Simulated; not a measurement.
## Molecular dynamics, with input and output: C2H2Cl3F3GeO (part 1 of 2)

System: C2H2Cl3F3GeO, SMILES FC(F)(F)C[O][Ge]([Cl])([Cl])[Cl].
Method: RKS PBE-d3bj/def2-SVP.

The geometry comes from this level: PBE0-D4/def2-TZVP. Figures and captions count atoms from 1; the log counts them from 0 in places.

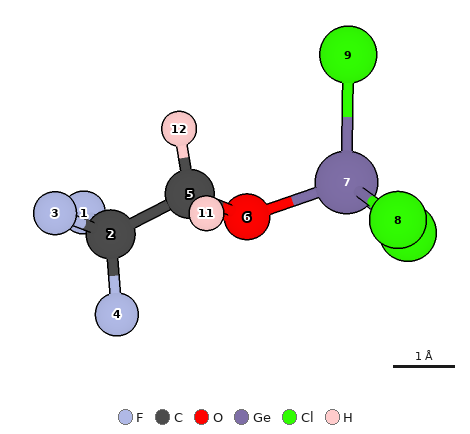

Fig. 1: The starting structure (ball-and-stick view, seen at a tilt; atoms are numbered from 1 in the order of the input). Sticks mark near contacts. Bond lengths as drawn: Cl–Ge 2.10 to 2.12 Å, C–C 1.51 Å, C–F 1.33 to 1.34 Å, C–H 1.10 Å, C–O 1.40 Å and Ge–O 1.75 Å.

Results in brief

- outcome: finished
- mean temperature over the second half: 675 K
- trajectory: 30 steps, 30 fs
- ensemble: nvt_langevin
- temperature in the input: 1000 K
- time step: 1 fs
- potential energy (last step): −106330.1482 eV
- mean-field energy (last step): −106329.7859 eV
- dispersion energy (last step): −0.3623 eV
- SCF solution under orbital rotations (last step): stable
- largest force (length of the vector) (last step): 1.895 eV/Å
- dipole moment (last step): 1.84 D
- hardware: 4 CPU threads, shared host
- wall time: 21 s (CPU time 41 s)
- peak memory: 0.84 GiB

Notes

So short a trajectory is not equilibrated. The logged temperature at the start can lie below the typed one, since it is counted over all degrees of freedom. The temperature stays far from the 1000 K of the thermostat over the second half: the run isn't equilibrated.

Input file
```yaml
crystal:
  periodic: [false, false, false]
  atoms:
    - {symbol: F, position_ang: [-0.465272, -1.140842, -2.285004]}
    - {symbol: C, position_ang: [-0.756604, -1.486453, -1.031623]}
    - {symbol: F, position_ang: [-2.019177, -1.932871, -1.009303]}
    - {symbol: F, position_ang: [0.042285, -2.496686, -0.690114]}
    - {symbol: C, position_ang: [-0.628893, -0.317400, -0.078196]}
    - {symbol: O, position_ang: [0.698612, 0.135490, -0.118128]}
    - {symbol: Ge, position_ang: [1.216977, 1.467783, 0.891931]}
    - {symbol: Cl, position_ang: [0.904446, 0.978989, 2.932690]}
    - {symbol: Cl, position_ang: [0.082499, 3.199494, 0.427830]}
    - {symbol: Cl, position_ang: [3.257691, 1.760101, 0.480730]}
    - {symbol: H, position_ang: [-0.916817, -0.673374, 0.916864]}
    - {symbol: H, position_ang: [-1.338645, 0.450768, -0.403477]}
basis:
  gaussian: {orbitals: def2-SVP}
hamiltonian: {xc: {name: PBE}, dispersion: d3bj}
md: {timestep: 1 fs, n_steps: 30, ensemble: nvt_langevin, temperature: 1000, initial_velocities: maxwell_boltzmann, friction: 0.01, seed: 642}
```

Command:
```bash
dft run in.yaml --threads 4 --pin off --events-out ev --progress --plain --max-ram 66560MiB --backend cuda --devices 0, --max-vram 37GiB
```

Log
```
Functional definition: PBE
  name "PBE"
  cite "Perdew, Burke & Ernzerhof, Phys. Rev. Lett. 77, 3865 (1996) doi:10.1103/PhysRevLett.77.3865"
  parent pbe
  parameter kappa = 0.804
  parameter beta = 0.06672455060314922
  exchange = pbe_x(kappa = kappa, mu = beta*pi^2/3)
  correlation = pbe_c(beta = beta)
1955 factors; their error is unknown
mean field evaluation 1: about -106323.1235 eV, gradient 6.4e1 eV
mean field evaluation 2: about -106282.9892 eV, gradient 1.5e2 eV
mean field evaluation 4: about -106330.0577 eV, gradient 1.2e1 eV
mean field evaluation 8: about -106330.2920 eV, gradient 3.3e-1 eV
mean field evaluation 16: about -106330.1576 eV, gradient 4.6e-4 eV
mean field -106330.15755481 eV, -3907.5612169699 hartree, gradient 1.8e-5 eV, S^2 0.000000; 0 other end points of the search recorded, 0 dependent functions left out
the calculation of the forces begins
reference -106330.15758666 eV, -3907.5612181404 hartree; 66, 66 occupied and 114, 114 virtual orbitals, 1955 factors
md step     0: t =     0.00 fs  T =   916.7 K  F+E_penalty+E_count = -106330.53612637 eV  E_kin = 1.421860 eV  (30 SCF iters)
these checks for a lower state are left out or cut short: starts, cluster_reference, orbital_swaps, neighbouring_geometries, increment
1955 factors; their error is unknown
mean field -106330.13727910 eV, -3907.5604718512 hartree, gradient 1.8e-5 eV, S^2 0.000000; 0 other end points of the search recorded, 0 dependent functions left out
the calculation of the forces begins
reference -106330.13731087 eV, -3907.5604730188 hartree; 66, 66 occupied and 114, 114 virtual orbitals, 1955 factors
md step     1: t =     1.00 fs  T =   897.2 K  F+E_penalty+E_count = -106330.51564661 eV  E_kin = 1.391722 eV  (31 SCF iters, 3 dispersion substeps)
[... from here on the SCF iterations and repeated set-up lines of each step are left out, up to the last step ...]
md step     2: t =     2.00 fs  T =   801.9 K  F+E_penalty+E_count = -106330.42847181 eV  E_kin = 1.243909 eV  (31 SCF iters, 3 dispersion substeps)
md step     3: t =     3.00 fs  T =   699.1 K  F+E_penalty+E_count = -106330.31773449 eV  E_kin = 1.084405 eV  (31 SCF iters, 3 dispersion substeps)
md step     4: t =     4.00 fs  T =   623.6 K  F+E_penalty+E_count = -106330.22578915 eV  E_kin = 0.967269 eV  (31 SCF iters, 3 dispersion substeps)
md step     5: t =     5.00 fs  T =   615.0 K  F+E_penalty+E_count = -106330.17327160 eV  E_kin = 0.953916 eV  (32 SCF iters, 3 dispersion substeps)
md step     6: t =     6.00 fs  T =   600.7 K  F+E_penalty+E_count = -106330.14700795 eV  E_kin = 0.931834 eV  (32 SCF iters, 3 dispersion substeps)
md step     7: t =     7.00 fs  T =   594.4 K  F+E_penalty+E_count = -106330.11313918 eV  E_kin = 0.921923 eV  (32 SCF iters, 3 dispersion substeps)
md step     8: t =     8.00 fs  T =   600.7 K  F+E_penalty+E_count = -106330.07927475 eV  E_kin = 0.931726 eV  (32 SCF iters, 3 dispersion substeps)
md step     9: t =     9.00 fs  T =   635.0 K  F+E_penalty+E_count = -106330.08255348 eV  E_kin = 0.985024 eV  (32 SCF iters, 3 dispersion substeps)
md step    10: t =    10.00 fs  T =   656.5 K  F+E_penalty+E_count = -106330.11394858 eV  E_kin = 1.018300 eV  (31 SCF iters, 3 dispersion substeps)
md step    11: t =    11.00 fs  T =   643.7 K  F+E_penalty+E_count = -106330.15019917 eV  E_kin = 0.998501 eV  (31 SCF iters, 3 dispersion substeps)
md step    12: t =    12.00 fs  T =   682.5 K  F+E_penalty+E_count = -106330.18682408 eV  E_kin = 1.058676 eV  (31 SCF iters, 3 dispersion substeps)
md step    13: t =    13.00 fs  T =   707.6 K  F+E_penalty+E_count = -106330.21710173 eV  E_kin = 1.097575 eV  (31 SCF iters, 3 dispersion substeps)
md step    14: t =    14.00 fs  T =   708.8 K  F+E_penalty+E_count = -106330.21635676 eV  E_kin = 1.099391 eV  (31 SCF iters, 3 dispersion substeps)
md step    15: t =    15.00 fs  T =   647.0 K  F+E_penalty+E_count = -106330.17854773 eV  E_kin = 1.003617 eV  (31 SCF iters, 3 dispersion substeps)
md step    16: t =    16.00 fs  T =   598.3 K  F+E_penalty+E_count = -106330.12229474 eV  E_kin = 0.927996 eV  (31 SCF iters, 3 dispersion substeps)
md step    17: t =    17.00 fs  T =   609.0 K  F+E_penalty+E_count = -106330.06270065 eV  E_kin = 0.944686 eV  (31 SCF iters, 3 dispersion substeps)
md step    18: t =    18.00 fs  T =   627.4 K  F+E_penalty+E_count = -106330.00959195 eV  E_kin = 0.973189 eV  (31 SCF iters, 3 dispersion substeps)
md step    19: t =    19.00 fs  T =   662.0 K  F+E_penalty+E_count = -106329.97751838 eV  E_kin = 1.026825 eV  (32 SCF iters, 3 dispersion substeps)
md step    20: t =    20.00 fs  T =   635.8 K  F+E_penalty+E_count = -106329.94075021 eV  E_kin = 0.986167 eV  (31 SCF iters, 3 dispersion substeps)
md step    21: t =    21.00 fs  T =   564.6 K  F+E_penalty+E_count = -106329.84493920 eV  E_kin = 0.875706 eV  (31 SCF iters, 3 dispersion substeps)
md step    22: t =    22.00 fs  T =   568.5 K  F+E_penalty+E_count = -106329.76317363 eV  E_kin = 0.881748 eV  (31 SCF iters, 3 dispersion substeps)
md step    23: t =    23.00 fs  T =   573.6 K  F+E_penalty+E_count = -106329.79634892 eV  E_kin = 0.889669 eV  (33 SCF iters, 3 dispersion substeps)
md step    24: t =    24.00 fs  T =   693.5 K  F+E_penalty+E_count = -106329.89933399 eV  E_kin = 1.075649 eV  (31 SCF iters, 3 dispersion substeps)
md step    25: t =    25.00 fs  T =   727.0 K  F+E_penalty+E_count = -106329.96783129 eV  E_kin = 1.127729 eV  (32 SCF iters, 3 dispersion substeps)
md step    26: t =    26.00 fs  T =   706.5 K  F+E_penalty+E_count = -106329.97922798 eV  E_kin = 1.095927 eV  (32 SCF iters, 3 dispersion substeps)
md step    27: t =    27.00 fs  T =   723.6 K  F+E_penalty+E_count = -106329.99439036 eV  E_kin = 1.122386 eV  (32 SCF iters, 3 dispersion substeps)
md step    28: t =    28.00 fs  T =   719.8 K  F+E_penalty+E_count = -106330.04237720 eV  E_kin = 1.116499 eV  (33 SCF iters, 3 dispersion substeps)
md step    29: t =    29.00 fs  T =   833.5 K  F+E_penalty+E_count = -106330.10701780 eV  E_kin = 1.292852 eV  (32 SCF iters, 3 dispersion substeps)
these checks for a lower state are left out or cut short: starts, cluster_reference, orbital_swaps, neighbouring_geometries, increment
1955 factors; their error is unknown
mean field -106329.78590702 eV, -3907.5475591656 hartree, gradient 2.5e-5 eV, S^2 0.000000; 0 other end points of the search recorded, 0 dependent functions left out
the calculation of the forces begins
reference -106329.78593939 eV, -3907.5475603549 hartree; 66, 66 occupied and 114, 114 virtual orbitals, 1955 factors
1955 factors; their error is unknown
mean field evaluation 256: about -106322.5258 eV, gradient 6.4e1 eV
mean field -106329.78590702 eV, -3907.5475591656 hartree, gradient 2.7e-5 eV, S^2 0.000000; 1 other end points of the search recorded, 0 dependent functions left out
the calculation of the forces begins
reference -106329.78593939 eV, -3907.5475603549 hartree; 66, 66 occupied and 114, 114 virtual orbitals, 1955 factors
md step    30: t =    30.00 fs  T =   913.0 K  F+E_penalty+E_count = -106330.14821271 eV  E_kin = 1.416131 eV  (32 SCF iters, 3 dispersion substeps)
```

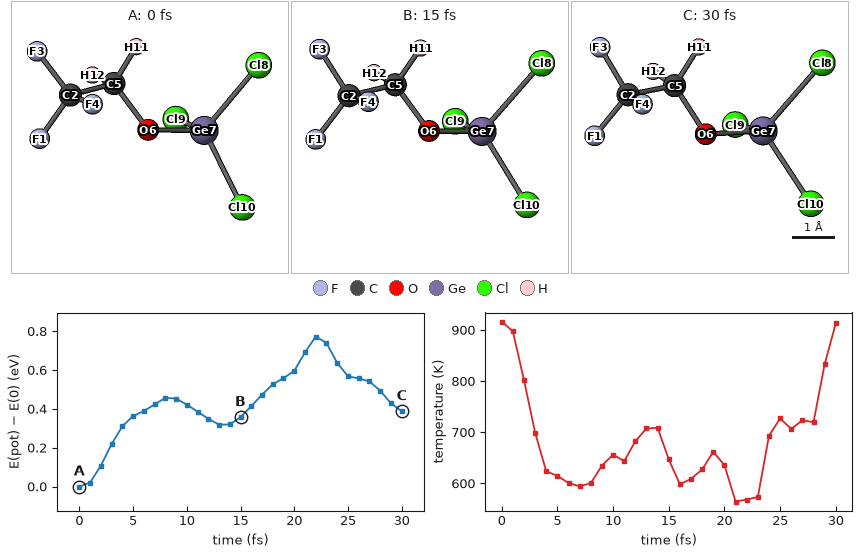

Fig. 2: Frames of the molecular dynamics (ball-and-stick, seen at a tilt) above the curves, on which the letters mark them. The trajectory kept here has 31 frames over 30 fs. The temperature starts at 917 K, ranges from 565 to 917 K and averages 675 K over the second half. The potential energy ends 0.388 eV above its first value. After an unweighted best fit of the last frame on the first, the root-mean-square displacement is 0.16 Å, and Cl10 has moved furthest (0.28 Å).

```
Total energy: -106330.14824507 eV, -3907.5608748433 hartree
Atom 0 at    -0.556875    -1.152838    -2.418152 Å, force     0.081098     0.411385    -0.433231 eV/Å
Atom 1 at    -0.791996    -1.527057    -1.160578 Å, force     0.228129    -0.047929     0.686448 eV/Å
Atom 2 at    -2.091094    -1.816831    -1.024684 Å, force    -0.924805    -0.442522    -0.184783 eV/Å
Atom 3 at    -0.099292    -2.683772    -0.978499 Å, force     0.021379     0.660073     0.473672 eV/Å
Atom 4 at    -0.573454    -0.364356    -0.153975 Å, force     0.043006    -0.978129     0.449348 eV/Å
Atom 5 at     0.748092     0.116610    -0.250845 Å, force     0.151681     1.169078     0.982277 eV/Å
Atom 6 at     1.188704     1.512511     0.882846 Å, force     0.018365    -1.669745     0.896313 eV/Å
Atom 7 at     0.886061     0.766703     3.043689 Å, force    -0.108462     0.622951    -1.599928 eV/Å
Atom 8 at     0.192178     3.335704     0.371185 Å, force    -0.241779    -0.045621     0.073294 eV/Å
Atom 9 at     3.290399     1.824245     0.770283 Å, force     0.160510    -0.000569    -0.202010 eV/Å
Atom 10 at    -0.914469    -0.670844     0.886867 Å, force     0.714699    -0.318146    -0.520016 eV/Å
Atom 11 at    -1.359570     0.360580    -0.394069 Å, force    -0.143821     0.639173    -0.621386 eV/Å
Dipole moment:    -0.165535     0.330508     0.101407 e Å
```

Trajectory as extended XYZ (Å, eV, eV/Å), 31 frames, from step=0 to step=30
```
12
Properties=species:S:1:pos:R:3:forces:R:3 step=0 time_fs=0.0 energy=-106330.53613 temperature=916.7
F    -0.4653   -1.1408   -2.2850    0.1889   0.2916  -0.7025
C    -0.7566   -1.4865   -1.0316   -0.0172   0.1261   0.1124
F    -2.0192   -1.9329   -1.0093   -0.7597  -0.2084   0.0644
F     0.0423   -2.4967   -0.6901    0.4998  -0.5381   0.2739
C    -0.6289   -0.3174   -0.0782    0.2131  -0.1235  -0.1729
O     0.6986    0.1355   -0.1181    0.2346  -0.3522  -0.3910
Ge    1.2170    1.4678    0.8919    0.0538   0.1340   0.0991
Cl    0.9044    0.9790    2.9327   -0.0995  -0.1469   0.5757
Cl    0.0825    3.1995    0.4278   -0.3322   0.4834  -0.1353
Cl    3.2577    1.7601    0.4807    0.6018   0.0785  -0.1275
H    -0.9168   -0.6734    0.9169   -0.1848  -0.1544   0.5329
H    -1.3386    0.4508   -0.4035   -0.3985   0.4098  -0.1293
12
Properties=species:S:1:pos:R:3:forces:R:3 step=1 time_fs=1.0 energy=-106330.51565 temperature=897.2
F    -0.4619   -1.1430   -2.2923    0.0676   0.4000  -0.5811
C    -0.7653   -1.4686   -1.0338    0.6201  -1.0472  -0.2921
F    -2.0177   -1.9291   -1.0096   -0.8765  -0.0300   0.0765
F     0.0375   -2.5050   -0.6992    0.2333  -0.0715   0.2321
C    -0.6128   -0.3242   -0.0865   -0.9806   0.6337   0.4801
O     0.6958    0.1404   -0.1174    0.5074  -0.4376  -0.5509
Ge    1.2154    1.4695    0.8868    0.0674   0.1141   0.4764
Cl    0.9048    0.9726    2.9390   -0.0815  -0.1018   0.3582
Cl    0.0859    3.1981    0.4305   -0.3945   0.5681  -0.1655
Cl    3.2556    1.7619    0.4935    0.6621   0.0799  -0.1590
H    -0.9176   -0.6926    0.9203    0.0127   0.0345   0.0088
H    -1.3543    0.4580   -0.4037    0.1626  -0.1421   0.1165
12
Properties=species:S:1:pos:R:3:forces:R:3 step=2 time_fs=2.0 energy=-106330.42847 temperature=801.9
F    -0.4603   -1.1443   -2.3015   -0.0268   0.4755  -0.4158
C    -0.7716   -1.4525   -1.0370    1.0573  -2.0713  -0.7137
F    -2.0162   -1.9263   -1.0107   -0.9371   0.1565   0.0929
F     0.0325   -2.5143   -0.7077    0.0501   0.3287   0.1897
C    -0.5968   -0.3294   -0.0941   -2.0586   1.2478   1.0084
O     0.6929    0.1457   -0.1165    0.8231  -0.4955  -0.7111
Ge    1.2140    1.4715    0.8816    0.0882   0.1094   0.8415
Cl    0.9051    0.9662    2.9452   -0.0652  -0.0569   0.1513
Cl    0.0881    3.1967    0.4323   -0.4500   0.6453  -0.1924
Cl    3.2539    1.7633    0.5059    0.7169   0.0822  -0.1881
H    -0.9162   -0.7089    0.9210    0.1632   0.1692  -0.3550
H    -1.3698    0.4660   -0.4031    0.6389  -0.5910   0.2922
12
Properties=species:S:1:pos:R:3:forces:R:3 step=3 time_fs=3.0 energy=-106330.31773 temperature=699.1
F    -0.4596   -1.1444   -2.3121   -0.1057   0.5199  -0.2025
C    -0.7758   -1.4381   -1.0409    1.3283  -2.9635  -1.1030
F    -2.0152   -1.9248   -1.0121   -0.9302   0.3575   0.1020
F     0.0270   -2.5241   -0.7154   -0.0683   0.6768   0.1378
C    -0.5829   -0.3328   -0.1002   -2.8589   1.5691   1.3102
O     0.6908    0.1502   -0.1163    1.1156  -0.5058  -0.8395
Ge    1.2123    1.4736    0.8766    0.1339   0.1040   1.1619
Cl    0.9052    0.9594    2.9506   -0.0527  -0.0150  -0.0311
Cl    0.0897    3.1955    0.4336   -0.5014   0.7175  -0.2164
Cl    3.2531    1.7646    0.5175    0.7483   0.0832  -0.2101
H    -0.9144   -0.7222    0.9155    0.2578   0.2372  -0.4980
H    -1.3831    0.4643   -0.4042    0.9333  -0.7808   0.3886
12
Properties=species:S:1:pos:R:3:forces:R:3 step=4 time_fs=4.0 energy=-106330.22579 temperature=623.6
F    -0.4595   -1.1438   -2.3227   -0.1759   0.5496   0.0161
C    -0.7789   -1.4253   -1.0450    1.4929  -3.7206  -1.4441
F    -2.0147   -1.9241   -1.0134   -0.8908   0.5505   0.1027
F     0.0215   -2.5338   -0.7229   -0.1469   0.9819   0.0951
C    -0.5727   -0.3337   -0.1053   -3.2340   1.6657   1.4033
O     0.6902    0.1543   -0.1173    1.3359  -0.4984  -0.9372
Ge    1.2106    1.4758    0.8721    0.1931   0.0771   1.4369
Cl    0.9053    0.9518    2.9560   -0.0437   0.0271  -0.1980
Cl    0.0916    3.1949    0.4343   -0.5521   0.7893  -0.2362
Cl    3.2528    1.7653    0.5284    0.7672   0.0854  -0.2256
H    -0.9098   -0.7285    0.9032    0.2689   0.2091  -0.4046
H    -1.3867    0.4545   -0.4035    0.9854  -0.7166   0.3917
12
Properties=species:S:1:pos:R:3:forces:R:3 step=5 time_fs=5.0 energy=-106330.17327 temperature=615.0
F    -0.4596   -1.1420   -2.3325   -0.2325   0.5581   0.1691
C    -0.7808   -1.4161   -1.0513    1.5886  -4.2163  -1.5688
F    -2.0152   -1.9227   -1.0140   -0.8396   0.7029   0.0750
F     0.0161   -2.5431   -0.7308   -0.1965   1.2224   0.0470
C    -0.5658   -0.3327   -0.1096   -3.2121   1.4758   1.3512
O     0.6909    0.1585   -0.1192    1.4883  -0.4984  -1.0154
Ge    1.2091    1.4781    0.8677    0.2519   0.0397   1.6896
Cl    0.9051    0.9443    2.9620   -0.0352   0.0708  -0.3616
Cl    0.0934    3.1951    0.4350   -0.5981   0.8564  -0.2522
Cl    3.2531    1.7657    0.5394    0.7818   0.0897  -0.2375
H    -0.9027   -0.7300    0.8892    0.2301   0.1178  -0.1959
H    -1.3780    0.4385   -0.3984    0.7732  -0.4190   0.2995
12
Properties=species:S:1:pos:R:3:forces:R:3 step=6 time_fs=6.0 energy=-106330.14701 temperature=600.7
F    -0.4601   -1.1389   -2.3417   -0.2758   0.5392   0.2526
C    -0.7825   -1.4105   -1.0605    1.6905  -4.4349  -1.4302
F    -2.0160   -1.9202   -1.0139   -0.8251   0.7946   0.0107
F     0.0106   -2.5525   -0.7386   -0.2324   1.4160  -0.0241
C    -0.5625   -0.3305   -0.1124   -2.8023   0.9979   1.1630
O     0.6927    0.1626   -0.1208    1.5177  -0.5446  -1.0838
Ge    1.2077    1.4802    0.8635    0.3183   0.0303   1.9210
Cl    0.9049    0.9367    2.9681   -0.0282   0.1150  -0.5121
Cl    0.0948    3.1966    0.4356   -0.6280   0.9006  -0.2604
Cl    3.2544    1.7664    0.5505    0.7776   0.0935  -0.2446
H    -0.8969   -0.7293    0.8748    0.1720  -0.0088   0.0782
H    -1.3607    0.4180   -0.3915    0.3156   0.1012   0.1296
12
Properties=species:S:1:pos:R:3:forces:R:3 step=7 time_fs=7.0 energy=-106330.11314 temperature=594.4
F    -0.4611   -1.1352   -2.3507   -0.2998   0.5037   0.3067
C    -0.7834   -1.4077   -1.0707    1.7699  -4.4798  -1.1694
F    -2.0163   -1.9174   -1.0140   -0.8433   0.8445  -0.0625
F     0.0050   -2.5619   -0.7461   -0.2500   1.5775  -0.1035
C    -0.5611   -0.3278   -0.1144   -2.1145   0.3578   0.9175
O     0.6954    0.1657   -0.1215    1.4824  -0.5947  -1.1420
Ge    1.2062    1.4823    0.8603    0.3872   0.0311   2.1110
Cl    0.9049    0.9285    2.9744   -0.0241   0.1593  -0.6450
Cl    0.0964    3.1997    0.4352   -0.6429   0.9210  -0.2608
Cl    3.2564    1.7669    0.5612    0.7550   0.0960  -0.2465
H    -0.8915   -0.7237    0.8613    0.0923  -0.1906   0.4134
H    -1.3414    0.3973   -0.3812   -0.3121   0.7741  -0.1192
12
Properties=species:S:1:pos:R:3:forces:R:3 step=8 time_fs=8.0 energy=-106330.07927 temperature=600.7
F    -0.4628   -1.1310   -2.3596   -0.3042   0.4399   0.3850
C    -0.7824   -1.4081   -1.0799    1.7493  -4.3847  -0.9176
F    -2.0168   -1.9142   -1.0142   -0.8406   0.8662  -0.1308
F    -0.0008   -2.5714   -0.7532   -0.2448   1.7037  -0.1820
C    -0.5611   -0.3254   -0.1160   -1.4906  -0.2249   0.7624
O     0.6986    0.1675   -0.1212    1.3760  -0.6469  -1.1956
Ge    1.2045    1.4843    0.8578    0.4424   0.0465   2.2838
Cl    0.9049    0.9195    2.9814   -0.0209   0.2051  -0.7739
Cl    0.0985    3.2043    0.4346   -0.6441   0.9165  -0.2552
Cl    3.2581    1.7678    0.5716    0.7303   0.0975  -0.2471
H    -0.8877   -0.7188    0.8542    0.0494  -0.3182   0.6018
H    -1.3304    0.3833   -0.3716   -0.8021   1.2993  -0.3307
12
Properties=species:S:1:pos:R:3:forces:R:3 step=9 time_fs=9.0 energy=-106330.08255 temperature=635.0
F    -0.4649   -1.1264   -2.3692   -0.3046   0.3416   0.4982
C    -0.7796   -1.4117   -1.0887    1.6481  -4.1325  -0.6711
F    -2.0175   -1.9109   -1.0132   -0.8132   0.8623  -0.2057
F    -0.0066   -2.5805   -0.7602   -0.2172   1.7874  -0.2611
C    -0.5617   -0.3234   -0.1168   -1.2223  -0.4395   0.4895
O     0.7023    0.1685   -0.1214    1.2116  -0.6931  -1.2400
Ge    1.2028    1.4865    0.8553    0.4862   0.0629   2.4324
Cl    0.9053    0.9099    2.9880   -0.0196   0.2504  -0.8936
Cl    0.1009    3.2101    0.4334   -0.6359   0.8946  -0.2463
Cl    3.2598    1.7692    0.5818    0.7040   0.0987  -0.2473
H    -0.8809   -0.7167    0.8507    0.0007  -0.3935   0.7174
H    -1.3326    0.3814   -0.3683   -0.8377   1.3607  -0.3724
```

Hardware: one NVIDIA H100 GPU, with 4 threads of AMD EPYC 7R13. The machine and GPU were shared with other jobs. The program was a development build.
